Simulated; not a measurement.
## Run report: GaP, single-point calculation (part 1 of 2)

The run: single-point calculation of GaP (slab, 24 atoms in the cell). Method and program: DFT PBE, scalar-relativistic, plane waves, PAW, no spin polarisation.

The structure derives from a Materials Project entry. It belongs to a series of runs on one base structure; here: clean surface. Figures and captions count atoms from 1; the log counts them from 0 in places.

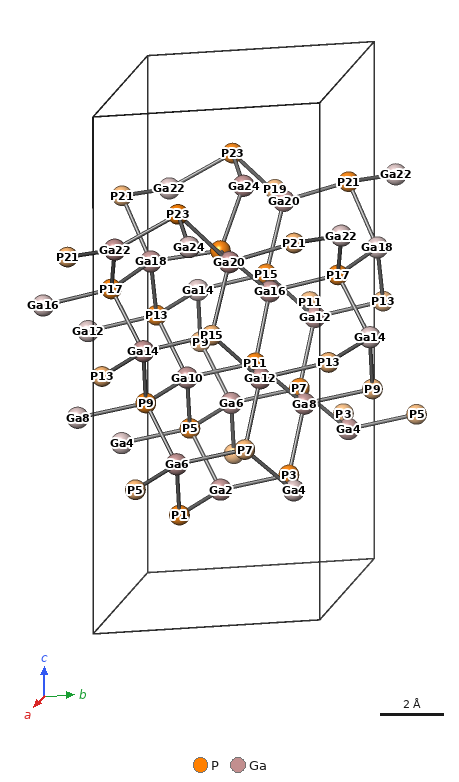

Figure 1. The structure as given in the input (ball-and-stick view of the cell of the calculation, with the vacuum cut short, seen slightly off an axis; neighbours outside the cell are drawn fainter; atoms are numbered from 1 in the order of the input). An atom can appear more than once, as a periodic image.

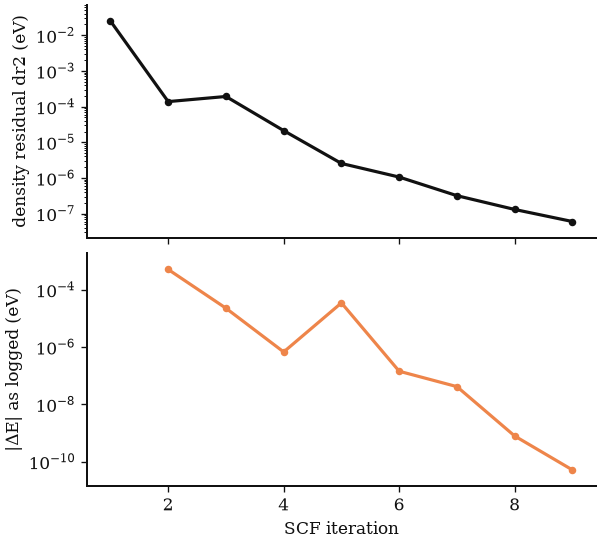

Figure 2. Convergence of the self-consistent field: density residual dr2 and size of the energy change against the SCF iteration. The residual falls almost steadily, with no more than small rises.

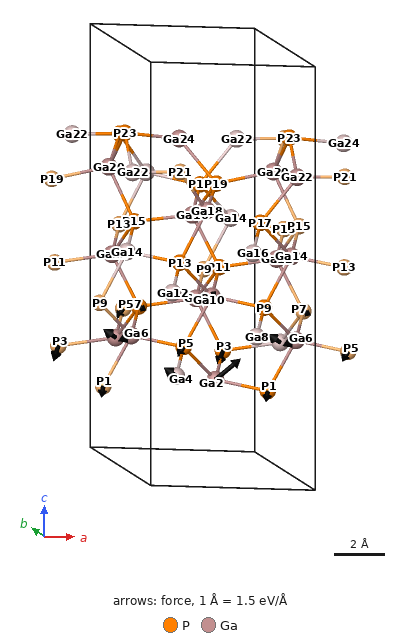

Figure 3. Forces on the atoms as black arrows (ball-and-stick view of the cell of the calculation, with the vacuum cut short, seen slightly off an axis; neighbours outside the cell are drawn fainter; atoms are numbered from 1 in the order of the input); the smallest are left out. The largest act on Ga2 (2.00 eV/Å); P3 (1.07 eV/Å); Ga4 (1.02 eV/Å); Ga6 (0.89 eV/Å), among others. The geometry is not a stationary point of this energy.

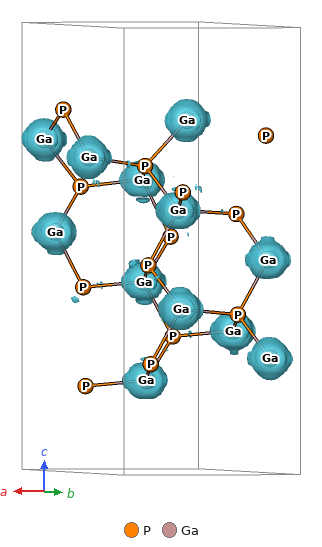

Figure 4. Isosurface of the valence charge density (pseudo) at 0.8 e/Å³ (cyan), seen at an oblique angle. Sticks mark near contacts. At this value the density breaks into separate islands; it holds about 50 % of the electrons treated as valence (semicore included). It is pinched off along the Ga–P (2.30 Å), Ga–P (2.34 Å), Ga–P (2.38 Å) and Ga–P (2.44 Å) contacts. On the grid the lowest density along these lines, outside the cores, is 0.55 e/Å³ (Ga–P, 2.30 Å), 0.51 e/Å³ (Ga–P, 2.34 Å), 0.53 e/Å³ (Ga–P, 2.38 Å) and 0.46 e/Å³ (Ga–P, 2.44 Å). Core electrons are frozen (PAW), so the fields are smoothed inside the atomic spheres.

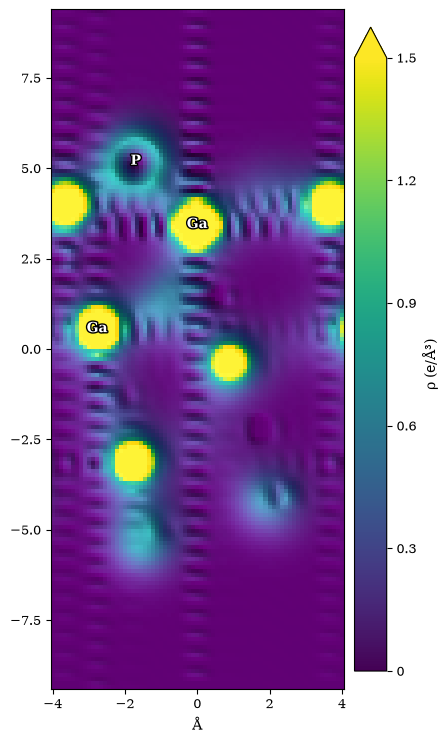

Figure 5. Valence pseudo-density on the (100) plane of the calculation cell, a cut from vacuum to vacuum. The section cuts through Ga and P sites. Ga–P (2.44 Å): ρ at the midpoint is about 0.48 e/Å³. The density dies away to nearly zero in the vacuum.

The input and output of the run follow.

## The input
```yaml
crystal:
  lattice:
    - [6.6540523, 0.0, 0.0]
    - [-3.32702615, 6.61783484, 0.0]
    - [0.0, 0.0, 30.3417176296]
  atoms:
    - { symbol: P, position: [0.83788735, 0.34244137, 0.3295792322] }
    - { symbol: Ga, position: [0.56229629, 0.45792593, 0.3372191812] }
    - { symbol: P, position: [0.73349203, 0.8003174, 0.359870283] }
    - { symbol: Ga, position: [0.12456765, 0.91580195, 0.367510232] }
    - { symbol: P, position: [0.29576338, 0.25819342, 0.3901613431] }
    - { symbol: Ga, position: [0.02017232, 0.37367798, 0.3978012828] }
    - { symbol: P, position: [0.19136805, 0.71606945, 0.4204523939] }
    - { symbol: Ga, position: [0.58244367, 0.83155401, 0.4280923429] }
    - { symbol: P, position: [0.75363941, 0.17394548, 0.4507434446] }
    - { symbol: Ga, position: [0.47804835, 0.28943003, 0.4583833937] }
    - { symbol: P, position: [0.64924408, 0.6318215, 0.4810344954] }
    - { symbol: Ga, position: [0.0403197, 0.74730606, 0.4886744445] }
    - { symbol: P, position: [0.2108079339, 0.0902419459, 0.5125700332] }
    - { symbol: Ga, position: [0.9309863636, 0.2051895206, 0.5197270206] }
    - { symbol: P, position: [0.1029062342, 0.5484436548, 0.5438352575] }
    - { symbol: Ga, position: [0.4964491118, 0.6587753946, 0.5495227655] }
    - { symbol: P, position: [0.6677426173, 0.0008501635, 0.5741002951] }
    - { symbol: Ga, position: [0.3789912884, 0.1053354422, 0.5833692013] }
    - { symbol: P, position: [0.5677851615, 0.4581856394, 0.6027766421] }
    - { symbol: Ga, position: [0.9635828555, 0.5922084508, 0.6146706263] }
    - { symbol: P, position: [0.1521548469, 0.9238432553, 0.6436601767] }
    - { symbol: Ga, position: [0.9188046873, 0.0761683723, 0.6335702221] }
    - { symbol: P, position: [-0.0202139891, 0.3700251367, 0.6723112314] }
    - { symbol: Ga, position: [0.3612994209, 0.510406239, 0.6597734284] }
basis:
  ecutwfc: 420.0
  fft_grid_basis: typed
kpoints:
  mp_grid: { grid: [10, 9, 1] }
hamiltonian:
  xc: pbe
  pseudopotentials: { kind: paw }
scf:
  occupations: { method: gaussian, width: 0.05 }
output:
  forces: true
  eigenvalues: true
  band_densities:
    - { e_range: [-2.0, -1.0] }
    - { e_range: [-1.0, -0.5] }
    - { e_range: [-0.5, -0.25] }
    - { e_range: [-0.25, 0.0] }
    - { e_range: [0.0, 0.25] }
    - { e_range: [0.25, 0.5] }
    - { e_range: [0.5, 1.0] }
    - { e_range: [1.0, 1.5] }
  band_residual_tolerance: 1.0e-05
  write_potential: true
  elf: true
  write_density: true
  volumetric_format: npy
efield:
  axis: 3
  dipole_correction: true
  ramp_width: 0.04
checkpoint:
  read: start.run
  write: ck
  compress: false
  write_wavefunctions: false
  write_every: 100000
```

Launched with:
```bash
dft run input.yaml --threads 4 --pin off --max-ram 8847MiB --backend cpu --events-out ev --progress --plain --runs-dir out
```

## Log
```
Engine: dft, x86_64-unknown-linux-gnu
Pseudopotentials: kind: paw
Pseudopotential: P, paw, valence charge 5, recommended cutoff 420 eV (normal), P.paw
Pseudopotential: Ga, paw, valence charge 13, recommended cutoff 420 eV (normal), Ga.paw
Functional definition: PBE
  parameter kappa = 0.804
  parameter beta = 0.06672455060314922
  exchange = pbe_x(kappa = kappa, mu = beta*pi^2/3)
  correlation = pbe_c(beta = beta)
Crystal: 24 atoms, lattice volume = 1336.110 Å³
Basis set: ecut = 420 eV, 26117 PW (Γ), exchange–correlation on 90×100×432 points (8 copies of the dense FFT grid, shifted against one another)
Bands: 132, of which v1, the nominal top of the filled ones, is band 108 counted from 1 (107 counted from 0)
Symmetry: 1 space group operations
Space group: P1 (ITA 1), of the structure as read, at distance tolerance 1.1e-4 Å
k-points: 46 of 90 (time reversal used)
Non-local potential: P, projectors of the file, l = 0: 2, l = 1: 2, l = 2: 2
Non-local potential: Ga, projectors of the file, l = 0: 2, l = 1: 2, l = 2: 3, l = 3: 1
PAW form: soft (Blöchl's): semilocal exchange-correlation on the pseudo side does not see the compensation charge
PAW one-centre angular grid: P, 110 points (default); XC on 64 Gauss nodes
PAW one-centre angular grid: Ga, 590 points (default); XC on 64 Gauss nodes
Initial density: read from a saved state, or passed on in memory by an earlier SCF of this step, an earlier step, the calling program or the single point that the run made first
Initial wavefunctions: pseudopotential atomic-orbital guess
Functional: x = pbe(κ = 0.804, μ = 0.2195149727645171), c = pbe(β = 0.06672455060314922)
iter 1 solved again at ethr=1.04e-5 eV; its pass at ethr=3.10e-3 eV (dr2=2.24e-2 eV) is discarded
```

Timing: the run behind this (24 atoms in its input) took 5.2 min of wall time on 4 threads of Intel Xeon 6975P-C (Granite Rapids), with a peak memory of 7.1 GiB. The host was shared with other jobs. The program was a development build.
